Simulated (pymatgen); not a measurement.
# NaFe₄Sb₁₂: X-ray powder diffraction

NaFe₄Sb₁₂ is cubic, space group Im3̄ (No. 204). This is a computed pattern, not a measured one: kinematic X-ray intensities for Cu Kα₁ radiation (1.5406 Å) from 5° to 50°, with the atoms at rest and neutral spherical atoms. Lines under 1 % of the strongest are left out.

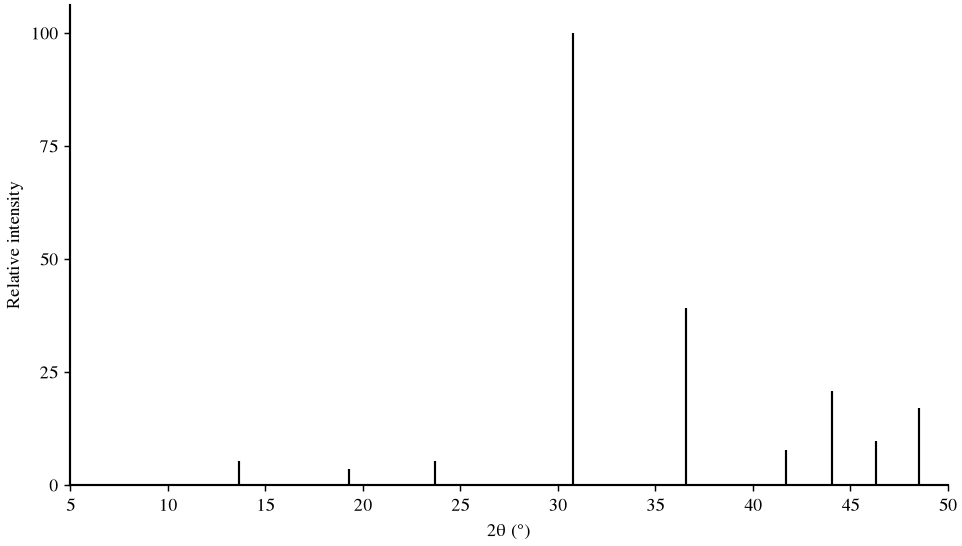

## Exercises

1. Which spacing of lattice planes gives the strongest line?
2. Where would the line at 36.59° stand with Cr Kα radiation (2.291 Å)?
3. The line at 36.59° is (321). How long is the edge of the cubic cell?

## Answers

1. d = λ / (2 sin θ) = 1.5406 / (2 × sin 15.385°) = 2.903 Å; the planes are (310).
2. The spacing stays at 2.454 Å, so sin θ = 2.291 / (2 × 2.454) = 0.4668 and 2θ = 55.7°.
3. a = d√14 = 2.454 × 3.742 = 9.18 Å.

Measured cost: 2.3 s on 1 thread of Arm Neoverse N1, shared host (pymatgen, X-ray powder pattern, NaFe4Sb12).
